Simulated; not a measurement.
**BClH4OSSi: reading failed and doubtful runs**

3 inputs were typed for BClH4OSSi. Each is run as it stands; the log then has to tell whether the result can be used.

The runs use an electronic-structure code, Gaussian basis; the settings change from run to run.

### 1 The relaxed structure

The structure was relaxed beforehand with PBE0-D4 in a triple-zeta def2 set.

SMILES `[SiH3]OB(S)Cl`, 9 atoms, charge 0, spin multiplicity 1.

Atoms are counted from 1 here; the program's logs count them from 0.

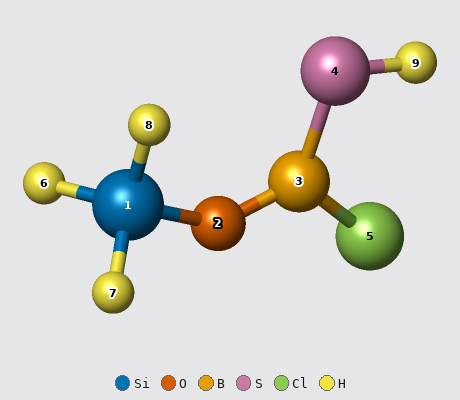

The geometry (silicon blue, oxygen orange, boron amber, sulfur pink, chlorine green, hydrogen yellow); atoms are numbered from 1 in the order of the file.

### 2 Attempt 1

Input file in.yaml:

```yaml
crystal:
  periodic: [false, false, false]
  atoms:
    - {symbol: Si, position_ang: [1.119487, 0.250952, 1.194083]}
    - {symbol: O, position_ang: [-0.026256, 0.766130, 0.116188]}
    - {symbol: B, position_ang: [-0.831947, 0.249237, -0.821642]}
    - {symbol: S, position_ang: [-0.852833, -1.531836, -1.161627]}
    - {symbol: Cl, position_ang: [-1.879282, 1.348088, -1.723686]}
    - {symbol: H, position_ang: [2.435889, 0.750157, 0.734990]}
    - {symbol: H, position_ang: [0.775994, 0.827678, 2.513074]}
    - {symbol: H, position_ang: [1.125366, -1.231598, 1.261800]}
    - {symbol: H, position_ang: [-1.777820, -1.475208, -2.130181]}
basis:
  gaussian: {orbitals: "6-31G*", final_grid: {core_spheres: 1, valence_spheres: 1, degree: 3}}
hamiltonian: {xc: {name: wB97M-V}}
accuracy: high
```

Command:

```bash
$ dft run in.yaml --threads 4 --pin off --events-out ev --progress --plain --max-ram 10444MiB
```

Log:

```text
Functional definition: wB97M-V
  name "wB97M-V"
  cite "Mardirossian & Head-Gordon, J. Chem. Phys. 144, 214110 (2016) doi:10.1063/1.4952647"
  cite "Becke, J. Chem. Phys. 107, 8554 (1997) doi:10.1063/1.475007"
  cite "Vydrov & Van Voorhis, J. Chem. Phys. 133, 244103 (2010) doi:10.1063/1.3521275"
  # Of w^i u^j: cxij and so on, Table III.
  parameter omega = 0.3/bohr
  parameter cx = 0.15
  parameter cx01 = 1.007
  parameter cx10 = 0.259
  parameter css00 = 0.443
  parameter css04 = -1.437
  parameter css10 = -4.535
  parameter css20 = -3.390
  parameter css43 = 4.278
  parameter cos00 = 1.000
  parameter cos10 = 1.358
  parameter cos20 = 2.924
  parameter cos21 = -8.812
  parameter cos60 = -1.390
  parameter cos61 = 9.142
  parameter b = 6.0
  parameter c = 0.01
  gx(w, u) = 1 - cx + cx01*u + cx10*w
  gss(w, u) = css00 + css04*u^4 + css10*w + css20*w^2 + css43*w^4*u^3
  gos(w, u) = cos00 + cos10*w + (cos20 + cos21*u)*w^2 + (cos60 + cos61*u)*w^6
  exchange = spin_sum(e_x_unif_sr(omega)*gx(b97_w, b97_u_x)) + cx*exact_x_sr(omega) + exact_x_lr(omega)
  correlation = spin_sum(e_c_pw_mod_same_spin*gss(b97_w, b97_u_same))
      + integral(e_c_pw_mod_opposite_spin*gos(b97_w_opposite, b97_u_opposite)) + vv10(b, c)
2035 factors; integrals over basis functions are off by at most 4.0e-9 eV
415 factors; integrals over basis functions are off by at most 2.0e-9 eV
mean field evaluation 1: about -34020.6164 eV, gradient 4.1e1 eV
mean field evaluation 2: about -34020.2376 eV, gradient 4.7e1 eV
mean field evaluation 4: about -34023.8625 eV, gradient 1.3e0 eV
mean field evaluation 8: about -34008.9094 eV, gradient 3.5e0 eV
mean field evaluation 16: about -34008.9601 eV, gradient 1.8e-4 eV
mean field -34008.96006348 eV, -1249.8062302317 hartree, gradient 6.3e-8 eV, S^2 0.000000; 0 other end points of the search recorded, 0 dependent functions left out
reference -34008.96008296 eV, -1249.8062309475 hartree; 32, 32 occupied and 63, 63 virtual orbitals, 2035 factors
Total energy: -34008.96008296 eV, -1249.8062309475 hartree
```

Wall time 47 s (4 threads of Arm Neoverse V1, shared host).

Diagnosis: It ended without an error, which proves nothing about the input. The integration grid is far too coarse. Its energy carries the error of the grid. Cure: drop final_grid and take the default grid.

### 3 Attempt 2

Input file in.yaml:

```yaml
crystal:
  periodic: [false, false, false]
  atoms:
    - {symbol: Si, position_ang: [1.119487, 0.250952, 1.194083]}
    - {symbol: O, position_ang: [-0.026256, 0.766130, 0.116188]}
    - {symbol: B, position_ang: [-0.831947, 0.249237, -0.821642]}
    - {symbol: S, position_ang: [-0.852833, -1.531836, -1.161627]}
    - {symbol: Cl, position_ang: [-1.879282, 1.348088, -1.723686]}
    - {symbol: H, position_ang: [2.435889, 0.750157, 0.734990]}
    - {symbol: h, position_ang: [0.775994, 0.827678, 2.513074]}
    - {symbol: H, position_ang: [1.125366, -1.231598, 1.261800]}
    - {symbol: H, position_ang: [-1.777820, -1.475208, -2.130181]}
basis:
  gaussian: {orbitals: def2-mTZVPP}
hamiltonian: {xc: {name: wB97X}}
```

Launched as before.

Log:

```text
Error: YAML parse error: error: line 10 column 16: `h` is not an element symbol (H … Og, case-exact)
  --> <input>:10:16
   |
 8 |     - {symbol: Cl, position_ang: [-1.879282, 1.348088, -1.723686]}
 9 |     - {symbol: H, position_ang: [2.435889, 0.750157, 0.734990]}
10 |     - {symbol: h, position_ang: [0.775994, 0.827678, 2.513074]}
   |                ^ `h` is not an element symbol (H … Og, case-exact)
11 |     - {symbol: H, position_ang: [1.125366, -1.231598, 1.261800]}
12 |     - {symbol: H, position_ang: [-1.777820, -1.475208, -2.130181]}
   |
```

Wall time 0.06 s (4 threads of Arm Neoverse V1, shared host).

What is wrong: Refused before any calculation. An element symbol is wrong. To mend it, correct the symbol.

### 4 Attempt 3

Input file in.yaml:

```yaml
crystal:
  periodic: [false, false, false]
  atoms:
    - {symbol: Si, position_ang: [1.070476, 0.280530, 1.160309]}
    - {symbol: O, position_ang: [-0.045383, 0.736028, 0.074624]}
    - {symbol: B, position_ang: [-0.787292, 0.236476, -0.817840]}
    - {symbol: S, position_ang: [-0.833989, -1.519243, -1.144158]}
    - {symbol: Cl, position_ang: [-1.837139, 1.318762, -1.767038]}
    - {symbol: H, position_ang: [2.415715, 0.796692, 0.741571]}
    - {symbol: H, position_ang: [0.767465, 0.790660, 2.512644]}
    - {symbol: H, position_ang: [1.120157, -1.248852, 1.253997]}
    - {symbol: H, position_ang: [-1.776105, -1.480798, -2.112638]}
basis:
  gaussian: {orbitals: def2-TZVPP}
hamiltonian: {xc: {name: PBE0}, dispersion: rvv10}
```

Launched as before.

Log:

```text
Error: inconsistent input (hamiltonian.dispersion, hamiltonian.xc): `dispersion: rvv10` has no transferable b for PBE exchange — Sabatini et al. (2013) fitted b=6.3 to rPW86, and the PBE refits of Peng & Perdew (2017) are task-dependent (b=6.6 S22 / b=10.0 layered). Use `xc: {exchange: rpw86, correlation: pbe}` for the original rVV10 or `xc: r2scan` for the r²SCAN+rVV10 pairing
```

Wall time 0.05 s (4 threads of Arm Neoverse V1, shared host).

**Diagnosis.** The program refused the input. The dispersion term doesn't go with the functional. Its coordinates are also moved off the relaxed structure. Fix: leave the dispersion key out, or pick one that has parameters for this functional.

### 5 How the tries ended

| attempt | level | ended | cause | time |
| --- | --- | --- | --- | --- |
| 1 | wB97M-V/6-31G* | converged | the integration grid is far too coarse | 47 s |
| 2 | wB97X/def2-mTZVPP | refused | an element symbol is wrong | 0.06 s |
| 3 | PBE0/def2-TZVPP | refused | the dispersion term doesn't go with the functional | 0.05 s |

In words: 1 converged, 2 refused. A refusal costs next to no computing time. The dangerous case is the input that converges on a wrong geometry, charge, spin, basis or grid: often only a look at the input shows it.
